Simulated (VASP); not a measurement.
Dielectric calculation, with input and output: TiO$_{2}$

The run: dielectric calculation of TiO$_{2}$ (6 atoms in the cell). Method and program: Kohn-Sham DFT of a periodic cell, LDA, VASP PAW LDA potentials, recommended, no spin polarisation (VASP 6.6.1).

The structure derives from an entry of the Crystallography Open Database. It belongs to a series of runs on one base structure; here: grid = ENCUT=600 k=5x5x5 EDIFF=1e-08 PREC=Accurate LREAL=False SIGMA=0.01.

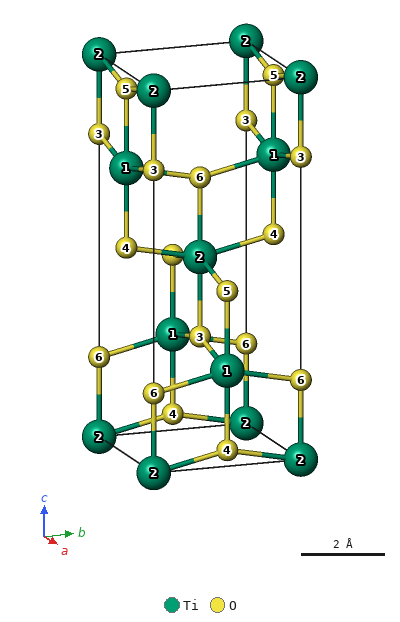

*The input geometry (ball-and-stick view of the cell 2 times as large as that of the calculation, set on its symmetry axes, seen slightly off an axis; atoms are numbered from 1 in the order of the input).*

Near neighbours in the crystal (not all of them lie inside the picture): Ti has 6 O at 1.93 to 1.98 Å; O has 3 Ti at 1.93 to 1.98 Å.

## Results in brief

| quantity | value |
| --- | --- |
| outcome | converged |
| space group (tolerance 0.01 Å) | I4₁/amd (141) |
| electrons treated | 48 |
| Fermi energy of the self-consistent step | 3.266 eV |
| gap on the k-point mesh | 2.00 eV |
| ε∞ (xx, yy, zz) | 7.09, 7.09, 6.42 |
| hardware | 1 thread of Intel Xeon (Granite Rapids), 64 GiB of memory available, shared host |
| wall time | 15 min |
| peak memory | 0.4 GiB |

## Notes

Settings chosen away from the usual ones: grid = ENCUT=600 k=5x5x5 EDIFF=1e-08 PREC=Accurate LREAL=False SIGMA=0.01. The settings depart from the standard set-up of this series, which can bear on the numbers.

## INCAR
```
SYSTEM = TiO2
PREC = Accurate
ENCUT = 600
EDIFF = 1E-8
ISMEAR = 0
SIGMA = 0.01
LREAL = .False.
LASPH = .True.
NELM = 100
ALGO = Normal
ISIF = 2
LWAVE = .False.
LCHARG = .False.
GGA = CA
LEPSILON = .True.
```

## KPOINTS
```
regular mesh
0
Gamma
  5 5 5
  0 0 0
```

## POSCAR
```
TiO2
1.0
   -1.8921000000      1.8921000000      4.7573000000
    1.8921000000     -1.8921000000      4.7573000000
    1.8921000000      1.8921000000     -4.7573000000
Ti O
2 4
Direct
    0.7500000000      0.2500000000      0.5000000000
    0.0000000000      0.0000000000      0.0000000000
    0.7919000000      0.7919000000      0.0000000000
    0.5419000000      0.0419000000      0.5000000000
    0.9581000000      0.4581000000      0.5000000000
    0.2081000000      0.2081000000      0.0000000000
```

Command:
```bash
cat potpaw_LDA.64/Ti_sv/POTCAR potpaw_LDA.64/O/POTCAR > POTCAR
mpirun -np 1 vasp_std > vasp.out
```

## OSZICAR
```
N       E                     dE             d eps       ncg     rms          rms(c)
DAV:   1     0.718287212260E+03    0.71829E+03   -0.27143E+04  1008   0.220E+03
DAV:   2     0.571263544695E+02   -0.66116E+03   -0.64113E+03  1072   0.614E+02
DAV:   3    -0.696494561680E+02   -0.12678E+03   -0.12269E+03  1592   0.226E+02
DAV:   4    -0.753468320402E+02   -0.56974E+01   -0.56921E+01  1392   0.523E+01
DAV:   5    -0.755866971961E+02   -0.23987E+00   -0.23981E+00  1424   0.876E+00    0.316E+01
DAV:   6    -0.595994578432E+02    0.15987E+02   -0.11784E+02  1292   0.104E+02    0.122E+01
DAV:   7    -0.589865248248E+02    0.61293E+00   -0.17443E+01  1292   0.333E+01    0.793E+00
DAV:   8    -0.589936399344E+02   -0.71151E-02   -0.40782E+00  1300   0.192E+01    0.404E+00
DAV:   9    -0.588080581558E+02    0.18558E+00   -0.16470E+00  1348   0.117E+01    0.108E+00
DAV:  10    -0.588182446727E+02   -0.10187E-01   -0.12721E-01  1168   0.257E+00    0.302E-01
[... 232 further cycles ...]
RMM:  12    -0.105984162709E+01   -0.52465E-05   -0.15719E-04  2398   0.107E-02    0.130E-03
RMM:  13    -0.105983284949E+01    0.87776E-05    0.52093E-05  2355   0.576E-03    0.102E-03
RMM:  14    -0.105984724263E+01   -0.14393E-04   -0.55780E-05  2435   0.321E-03    0.814E-04
RMM:  15    -0.105985277501E+01   -0.55324E-05   -0.15638E-05  2053   0.260E-03    0.238E-04
RMM:  16    -0.105984982430E+01    0.29507E-05   -0.22585E-05  2403   0.146E-03    0.127E-04
RMM:  17    -0.105984921586E+01    0.60844E-06   -0.24931E-05  2329   0.954E-04    0.877E-05
RMM:  18    -0.105984926711E+01   -0.51252E-07   -0.18605E-05  2254   0.708E-04    0.508E-05
RMM:  19    -0.105985008168E+01   -0.81457E-06   -0.22926E-05  2202   0.604E-04    0.139E-05
RMM:  20    -0.105984949034E+01    0.59135E-06   -0.18593E-05  1994   0.534E-04    0.157E-05
RMM:  21    -0.105984930901E+01    0.18133E-06   -0.15482E-05  1802   0.509E-04    0.603E-06
```

## Parts of OUTCAR
```
SYSTEM = TiO2
   PREC = Accurate
   ENCUT = 600
   EDIFF = 1E-8
   ISMEAR = 0
   LREAL = .False.
   LASPH = .True.
   NELM = 100
   ISIF = 2
   GGA = CA
   LEPSILON = .True.

 Found     18 irreducible k-points:

 Following reciprocal coordinates:
            Coordinates               Weight
  0.000000  0.000000  0.000000      1.000000
  0.200000 -0.000000  0.000000      8.000000
  0.400000  0.000000  0.000000      8.000000
  0.200000  0.200000  0.000000      8.000000
  0.400000  0.200000  0.000000     16.000000
 -0.400000  0.200000 -0.000000     16.000000
   k-points           NKPTS =     18   k-points in BZ     NKDIM =     18   number of bands    NBANDS=     28
   number of dos      NEDOS =    301   number of ions     NIONS =      6
   total plane-waves  NPLWV = 110592
   dimension x,y,z NGX =    48 NGY =   48 NGZ =   48
   dimension x,y,z NGXF=    96 NGYF=   96 NGZF=   96
   ions per type =               2   4
   NGX,Y,Z   is equivalent  to a cutoff of  14.62, 14.62, 14.62 a.u.
   NGXF,Y,Z  is equivalent  to a cutoff of  29.24, 29.24, 29.24 a.u.
 SYSTEM =  TiO2
   PREC   = accura    normal or accurate (medium, high low for compatibility)
   ISTART =      0    job   : 0-new  1-cont  2-samecut
   ICHARG =      2    charge: 1-file 2-atom 10-const
   ISPIN  =      1    spin polarized calculation?
   LNONCOLLINEAR =      F non collinear calculations
   LSORBIT =      F    spin-orbit coupling
   LASPH  =      T    aspherical Exc in radial PAW
   ENCUT  =  600.0 eV  44.10 Ry    6.64 a.u.  10.90 10.90 10.90*2*pi/ulx,y,z
   NELM   =    100;   NELMIN=  2; NELMDL= -5     # of ELM steps
   EDIFF  = 0.1E-07   stopping-criterion for ELM
   LREAL  =      F    real-space projection
   EDIFFG = 0.1E-06   stopping-criterion for IOM
   NSW    =      0    number of steps for IOM
   IBRION =     -1    ionic relax: 0-MD 1-quasi-New 2-CG
   NFREE  =      0    steps in history (QN), initial steepest desc. (CG)
   ISIF   =      2    stress and relaxation
   ISYM   =      2    0-nonsym 1-usesym 2-fastsym
   POTIM  = 0.5000    time-step for ionic-motion
   TEBEG  =    0.0;   TEEND  =   0.0 temperature during run
   PSTRESS=    0.0 pullay stress
   NELECT =      48.0000    total number of electrons
   NUPDOWN=      -1.0000    fix difference up-down
   EMIN   =  10.00;   EMAX   =-10.00  energy-range for DOS
   EFERMI =   0.00;   METHOD = LEGACY
   ISMEAR =     0;   SIGMA  =   0.01  broadening in eV -4-tet -1-fermi 0-gaus
   EFERMI_NEDOS =   21; number of points for ismear=-14 and -15
   IALGO  =     38    algorithm
   IMIX   =      4    mixing-type and parameters
     AMIX     =   0.40;   BMIX     =  1.00
     AMIX_MAG =   1.60;   BMIX_MAG =  1.00
  volume/ion in A,a.u.               =      11.35        76.62
  Fermi-wavevector in a.u.,A,eV,Ry     =   1.456752  2.752862 28.873289  2.122127
  Thomas-Fermi vector in A             =   2.573634
   LORBIT       =      0    0 simple, 1 ext, 2 COOP (PROOUT), +10 PAW based schemes
   GGA     = CA    functional components
   LHFCALC =     F    Hartree Fock is set to
   AEXX    =    0.0000 exact exchange contribution
   IVDW    =     0    specifies the selected vdW correction
   LEPSILON=     T    determine dielectric tensor
   LRPA    =     F    only Hartree local field effects (RPA)
 non-spin polarized calculation
 Gauss-broadening in eV      SIGMA  =   0.01
  energy-cutoff  :      600.00
  volume of cell :       68.13
 maximum number of plane-waves:      2299
 NGX is ok and might be reduce to    48
   NGX = 21   NGY = 21   NGZ = 21

--------------------------------------- Ionic step        1  -------------------------------------------

 number of electron      47.9999997 magnetization

 E-fermi :   3.2662     XC(G=0): -11.3435     alpha+bet :-12.5391

 val. band max:        3.0822584982   @ k =  -0.4000   0.4000   0.0000
 cond. band min:       5.0859983245   @ k =   0.0000   0.0000   0.0000
 fundamental gap:      2.0037398263
 Fermi energy:         3.2661872020

 k-point     1 :       0.0000    0.0000    0.0000
  band No.  band energies     occupation
      1     -52.5734      2.00000
      2     -52.5081      2.00000
      3     -29.4556      2.00000
      4     -29.2026      2.00000
      5     -29.2026      2.00000
      6     -29.1269      2.00000
      7     -29.1269      2.00000
      8     -29.0414      2.00000
      9     -14.2746      2.00000
     10     -13.2222      2.00000
     11     -13.0625      2.00000
     12     -12.7182      2.00000
     13      -0.8905      2.00000
     14      -0.7839      2.00000
     15      -0.7839      2.00000
     16      -0.3924      2.00000
     17       0.9656      2.00000
     18       0.9656      2.00000
     19       1.0435      2.00000
     20       2.3166      2.00000
     21       2.3166      2.00000
     22       2.3184      2.00000
     23       2.6099      2.00000
     24       2.6099      2.00000
     25       5.0860      0.00000
     26       5.8554      0.00000
     27       7.0029      0.00000
     28       7.0047      0.00000

 k-point     2 :       0.2000   -0.0000    0.0000
  band No.  band energies     occupation
      1     -52.5680      2.00000
      2     -52.5118      2.00000
      3     -29.4448      2.00000
      4     -29.2500      2.00000
      5     -29.2061      2.00000
      6     -29.1452      2.00000
      7     -29.1210      2.00000
      8     -29.0453      2.00000
      9     -14.0697      2.00000
     10     -13.1175      2.00000
     11     -12.9990      2.00000
     12     -12.6744      2.00000
     13      -1.2873      2.00000
     14      -0.8910      2.00000
     15      -0.7477      2.00000
     16      -0.4216      2.00000
     17       0.7140      2.00000
     18       0.9085      2.00000
     19       1.2246      2.00000
     20       1.5904      2.00000
     21       1.9143      2.00000
     22       2.3019      2.00000
     23       2.3252      2.00000
     24       2.6040      2.00000
     25       5.8285      0.00000
     26       6.0430      0.00000
     27       6.4005      0.00000
     28       6.6658      0.00000

 k-point     3 :       0.4000    0.0000    0.0000
  band No.  band energies     occupation
      1     -52.5570      2.00000
      2     -52.5201      2.00000
      3     -29.4269      2.00000
      4     -29.3248      2.00000
      5     -29.2109      2.00000
      6     -29.1632      2.00000
      7     -29.1123      2.00000
      8     -29.0643      2.00000
      9     -13.7464      2.00000
     10     -13.0008      2.00000
     11     -12.8004      2.00000
     12     -12.6100      2.00000
     13      -1.5871      2.00000
     14      -0.8734      2.00000
     15      -0.6720      2.00000
     16      -0.6471      2.00000
     17      -0.2772      2.00000
     18       0.8380      2.00000
     19       1.0682      2.00000
     20       1.1382      2.00000
     21       1.1955      2.00000
     22       2.1445      2.00000
     23       2.2512      2.00000
     24       2.4664      2.00000
     25       6.1744      0.00000
     26       6.5152      0.00000
     27       6.5949      0.00000
     28       6.6644      0.00000

 k-point     4 :       0.2000    0.2000    0.0000
  band No.  band energies     occupation
      1     -52.5604      2.00000
      2     -52.5177      2.00000
      3     -29.4222      2.00000
      4     -29.2822      2.00000
      5     -29.2321      2.00000
      6     -29.1594      2.00000
      7     -29.1146      2.00000
      8     -29.0583      2.00000
      9     -13.8016      2.00000
     10     -12.9947      2.00000
     11     -12.9813      2.00000
     12     -12.6666      2.00000
     13      -1.3884      2.00000
     14      -1.1762      2.00000
     15      -0.7845      2.00000
     16      -0.4297      2.00000
     17       0.2510      2.00000
     18       0.8793      2.00000
     19       1.0739      2.00000
     20       1.3722      2.00000
     21       1.5750      2.00000
     22       2.0055      2.00000
     23       2.4158      2.00000
     24       2.7821      2.00000
     25       5.9479      0.00000
     26       6.2443      0.00000
     27       6.2873      0.00000
     28       6.6461      0.00000

 k-point     5 :       0.4000    0.2000    0.0000
  band No.  band energies     occupation
      1     -52.5503      2.00000
      2     -52.5252      2.00000
      3     -29.4136      2.00000
      4     -29.3449      2.00000
      5     -29.2390      2.00000
      6     -29.1893      2.00000
      7     -29.1030      2.00000
      8     -29.0675      2.00000
      9     -13.4648      2.00000
     10     -12.8824      2.00000
     11     -12.7775      2.00000
     12     -12.6017      2.00000
     13      -1.6203      2.00000
     14      -1.2474      2.00000
     15      -0.7596      2.00000
     16      -0.5469      2.00000
     17      -0.3861      2.00000
     18       0.0297      2.00000
     19       0.5694      2.00000
     20       1.0767      2.00000
     21       1.3833      2.00000
     22       2.0226      2.00000
     23       2.4389      2.00000
     24       2.6934      2.00000
     25       6.1060      0.00000
     26       6.2490      0.00000
     27       6.6346      0.00000
     28       6.7144      0.00000

 k-point     6 :      -0.4000    0.2000   -0.0000
  band No.  band energies     occupation
      1     -52.5552      2.00000
      2     -52.5202      2.00000
      3     -29.4377      2.00000
      4     -29.3297      2.00000
      5     -29.2349      2.00000
      6     -29.1934      2.00000
      7     -29.1123      2.00000
      8     -29.0485      2.00000
      9     -13.5512      2.00000
     10     -12.8758      2.00000
     11     -12.7219      2.00000
     12     -12.5676      2.00000
     13      -1.5667      2.00000
     14      -1.2140      2.00000
     15      -1.0754      2.00000
     16      -0.6177      2.00000
     17      -0.1500      2.00000
     18       0.2816      2.00000
     19       0.4863      2.00000
     20       1.0094      2.00000
     21       1.2667      2.00000
     22       2.1117      2.00000
     23       2.4008      2.00000
     24       2.6918      2.00000
     25       6.0822      0.00000
     26       6.2503      0.00000
     27       6.6124      0.00000
     28       6.7898      0.00000

 [... further k-points ...]

  FORCE on cell =-STRESS in cart. coord.  units (eV):
  Direction    XX          YY          ZZ          XY          YZ          ZX
  --------------------------------------------------------------------------------------
  -------------------------------------------------------------------------------------
  Total       -2.5985798     -2.5985798     -2.2074380      0.0000000      0.0000000      0.0000000
  in kB      -61.1136097    -61.1136097    -51.9147059      0.0000000      0.0000000      0.0000000
  external PRESSURE =     -58.0473085 kB  Pullay stress =       0.0000000 kB

 VOLUME and BASIS-vectors are now :
 -----------------------------------------------------------------------------
  energy-cutoff  :      600.00
  volume of cell :       68.13
      direct lattice vectors                 reciprocal lattice vectors
    -1.892100000  1.892100000  4.757300000     0.000000000  0.264256646  0.105101633
     1.892100000 -1.892100000  4.757300000     0.264256646  0.000000000  0.105101633
     1.892100000  1.892100000 -4.757300000     0.264256646  0.264256646  0.000000000

 POSITION                                       TOTAL-FORCE (eV/Angst)
 -----------------------------------------------------------------------------------
      0.00000      1.89210      2.37865         0.000000      0.000000     -0.000000
      0.00000      0.00000      0.00000         0.000000      0.000000     -0.000000
      0.00000      0.00000      7.53461        -0.000000     -0.000000      0.094053
      0.00000      1.89210      0.39866        -0.000000     -0.000000      0.094053
      0.00000      1.89210      4.35864         0.000000      0.000000     -0.094053
      0.00000      0.00000      1.97999         0.000000      0.000000     -0.094053
 -----------------------------------------------------------------------------------
    total drift:                                0.000000     -0.000000     -0.000000

  FREE ENERGIE OF THE ION-ELECTRON SYSTEM (eV)
  ---------------------------------------------------
  free  energy   TOTEN  =       -58.8172642087 eV

  energy  without entropy=      -58.8172642087  energy(sigma->0) =      -58.81726421

 HEAD OF MICROSCOPIC STATIC DIELECTRIC TENSOR (INDEPENDENT PARTICLE, excluding Hartree and local field effects)
 ------------------------------------------------------
           7.306183     0.000000     0.000000
           0.000000     7.306183     0.000000
           0.000000     0.000000     6.813252
 ------------------------------------------------------

 Free energy of the ion-electron system (eV)
  ---------------------------------------------------
  ---------------------------------------------------
  free energy    TOTEN  =        -1.18590659 eV

  energy without entropy =       -1.18590659

------------------------ aborting loop because EDIFF is reached ----------------------------------------

--------------------------------------- Ionic step        2  -------------------------------------------

------------------------ aborting loop because EDIFF is reached ----------------------------------------

--------------------------------------- Ionic step        3  -------------------------------------------

 Free energy of the ion-electron system (eV)
  ---------------------------------------------------
  ---------------------------------------------------
  free energy    TOTEN  =        -1.05984931 eV

  energy without entropy =       -1.05984931

------------------------ aborting loop because EDIFF is reached ----------------------------------------

 PIEZOELECTRIC TENSOR FIELD DIRECTION 3  (e Angst)
 -----------------------------------------------------------------------------
    -0.00070  0.00000  0.00000           ( -0.00001  0.00000  0.00000)
     0.00000 -0.00070  0.00000           (  0.00000 -0.00001  0.00000)
     0.00000  0.00000 -0.00132           (  0.00000  0.00000 -0.00001)

 PIEZOELECTRIC TENSOR FIELD DIRECTION 3  (C/m^2)
 -----------------------------------------------------------------------------
    -0.00016  0.00000  0.00000
     0.00000 -0.00016  0.00000
     0.00000  0.00000 -0.00031

 MACROSCOPIC STATIC DIELECTRIC TENSOR (including local field effects in DFT)
 ------------------------------------------------------
           7.085642     0.000000     0.000000
           0.000000     7.085642     0.000000
           0.000000     0.000000     6.415202
 ------------------------------------------------------

 PIEZOELECTRIC TENSOR (including local field effects)  for field in x, y, z        (e  Angst)
          XX          YY          ZZ          XY          YZ          ZX
  --------------------------------------------------------------------------------
  x     0.00000     0.00000     0.00000     0.00000     0.00000     0.00000
  y     0.00000    -0.00000    -0.00000     0.00000     0.00000     0.00000
  z     0.00000     0.00000     0.00000     0.00000     0.00000     0.00000

 PIEZOELECTRIC TENSOR (including local field effects)  for field in x, y, z        (C/m^2)
          XX          YY          ZZ          XY          YZ          ZX
  --------------------------------------------------------------------------------
  x     0.00000     0.00000     0.00000     0.00000     0.00000     0.00000
  y     0.00000    -0.00000    -0.00000     0.00000     0.00000     0.00000
  z     0.00000     0.00000     0.00000     0.00000     0.00000     0.00000

 BORN EFFECTIVE CHARGES (including local field effects) (in |e|, cummulative output)
 ---------------------------------------------------------------------------------
 ion    1
    1     6.60992     0.00000     0.00000
    2    -0.00000     6.60992     0.00000
    3     0.00000     0.00000     5.78609
 ion    2
    1     6.60992     0.00000     0.00000
    2    -0.00000     6.60992     0.00000
    3     0.00000     0.00000     5.78609
 ion    3
    1    -5.47457    -0.00000     0.00000
    2     0.00000    -1.13536     0.00000
    3     0.00000     0.00000    -2.89305
 ion    4
    1    -1.13536     0.00000     0.00000
    2     0.00000    -5.47457     0.00000
    3     0.00000     0.00000    -2.89305
 ion    5
    1    -5.47457    -0.00000     0.00000
    2    -0.00000    -1.13536    -0.00000
    3     0.00000     0.00000    -2.89305
 ion    6
    1    -1.13536    -0.00000     0.00000
    2     0.00000    -5.47457     0.00000
    3     0.00000     0.00000    -2.89305
```

## CONTCAR
```
TiO2
   1.00000000000000
    -1.8920999999999999    1.8920999999999999    4.7572999999999999
     1.8920999999999999   -1.8920999999999999    4.7572999999999999
     1.8920999999999999    1.8920999999999999   -4.7572999999999999
  Ti              O
     2     4
Direct
     0.7500000000000000    0.2500000000000000    0.5000000000000000
     0.0000000000000000    0.0000000000000000    0.0000000000000000
     0.7918999999999983    0.7918999999999983    0.0000000000000000
     0.5418999999999983    0.0418999999999983    0.5000000000000000
     0.9581000000000017    0.4581000000000017    0.5000000000000000
     0.2081000000000017    0.2081000000000017    0.0000000000000000

  0.00000000E+00  0.00000000E+00  0.00000000E+00
  0.00000000E+00  0.00000000E+00  0.00000000E+00
  0.00000000E+00  0.00000000E+00  0.00000000E+00
  0.00000000E+00  0.00000000E+00  0.00000000E+00
  0.00000000E+00  0.00000000E+00  0.00000000E+00
  0.00000000E+00  0.00000000E+00  0.00000000E+00
```
